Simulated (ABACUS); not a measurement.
System: CdTe, space group P6_3mc (No. 186).

Structure:
```xyz
4
Lattice="4.6333 0.0000 0.0000 -2.3166 4.0125 0.0000 0.0000 0.0000 7.6024" Properties=species:S:1:pos:R:3 pbc="T T T"
Te    2.3166    1.3375    6.6494
Te    0.0000    2.6750    2.8481
Cd    2.3166    1.3375    3.8040
Cd    0.0000    2.6750    0.0028
```

Method: DFT in plane waves or numerical atomic orbitals with pseudopotentials, no spin polarisation; energies at scaled volumes of the given cell, shape and fractions fixed, counted from the fit's minimum, third-order Birch-Murnaghan fit (ABACUS 3.10.1). Level: r2SCAN.

| setting | value |
| --- | --- |
| k mesh | 4×4×3 |
| occupations | Fermi–Dirac |
| smearing width | 0.05 eV |
| potentials | SG15 ONCV 1.2 PBE |
| wave cutoff | 1619 eV |
| density cutoff | 6476 eV |
| program settings | basis pw |

Describe the result: the energy and pressure against volume. The volume takes the values 33.21, 34.63, 36.04, 37.45 Å³/atom.

A third-order Birch–Murnaghan fit gives V0 = 34.92 Å³/atom, B0 = 42.1 GPa. The energy is 12.52 meV/atom at volume 33.21 Å³/atom and 20.07 meV/atom at 37.45 Å³/atom; the lowest computed point is at volume 34.63 Å³/atom (0.34 meV/atom). The pressure falls from 2.39 GPa at volume 33.21 Å³/atom to −2.39 GPa at 37.45 Å³/atom, and changes sign near 35.0 Å³/atom.

```csv
volume (Å³/atom),energy (meV/atom),pressure (GPa)
33.21,12.52,2.39
34.63,0.34,0.40
36.04,4.32,-1.15
37.45,20.07,-2.39
```

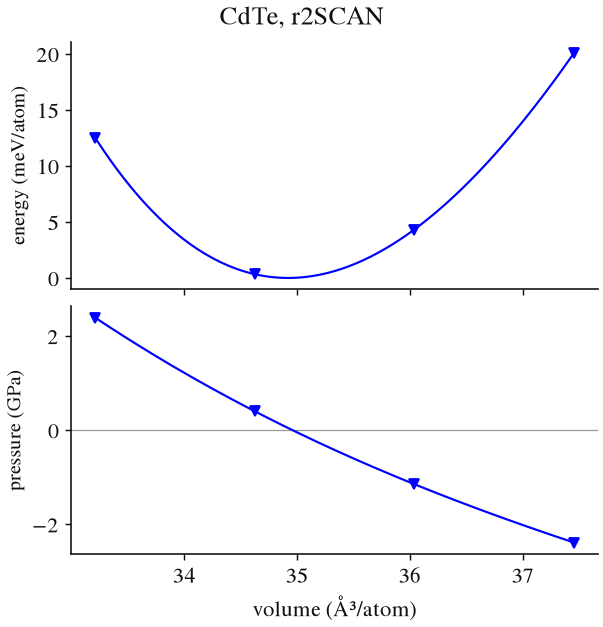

Limits of the calculation: shape and atomic fractions are frozen while scaling, which makes layered, chain and framework solids too stiff.

Timing: 5 timed runs behind this (r2SCAN equation of state; inputs of 4 atoms) took 85 s to 6.7 min of wall time each (median 1.8 min), on 4 MPI ranks of Intel Xeon Platinum 8488C (Sapphire Rapids). Launch command: `OMP_NUM_THREADS=1 mpirun -np 4 abacus > log`. The hosts were shared with other jobs, which can slow a run.
